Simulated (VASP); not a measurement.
# Neighbours in CeO₂, shell by shell

CeO₂, cubic, space group Fm3̄m (No. 225), a = 5.422 Å. This is the relaxed structure, by r²SCAN with rVV10 dispersion in VASP.

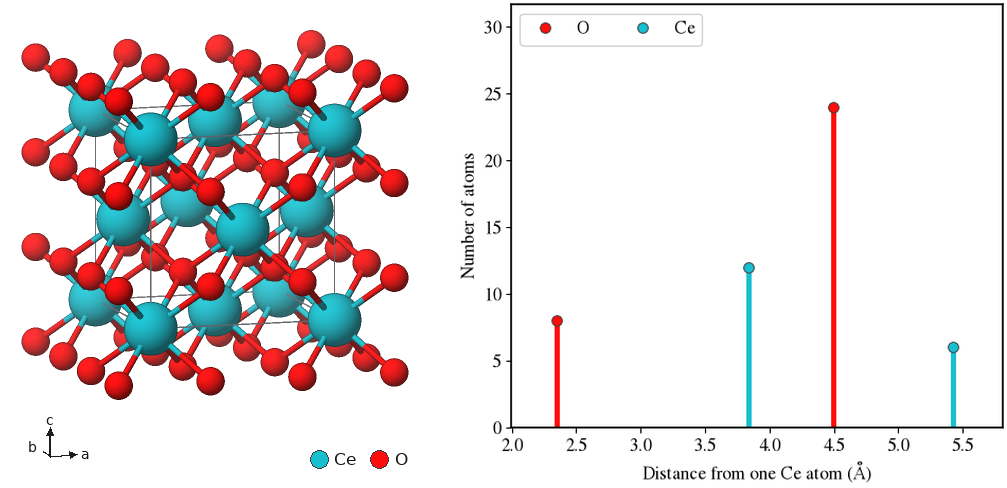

Counting outward from one Ce, the atoms come in shells: 8 O at 2.35 Å, 12 Ce at 3.83 Å, 24 O at 4.50 Å and 6 Ce at 5.42 Å. A pair distribution function has its peaks at these distances, each broadened by the atoms' motion. The nearest other Ce atoms lie 3.83 Å away, 1.63 times as far as the first shell.

| distance (Å) | element | atoms |
| --- | --- | --- |
| 2.348 | O | 8 |
| 3.834 | Ce | 12 |
| 4.496 | O | 24 |
| 5.422 | Ce | 6 |

Cost of the run (VASP, cell relaxation, r2SCAN+rVV10, spin-polarised, CeO2, 3 atoms, k-mesh 8×8×8, cutoff 520 eV): 4.5 min of wall time on 4 MPI ranks of Intel Xeon 6975P-C (Granite Rapids), shared host.
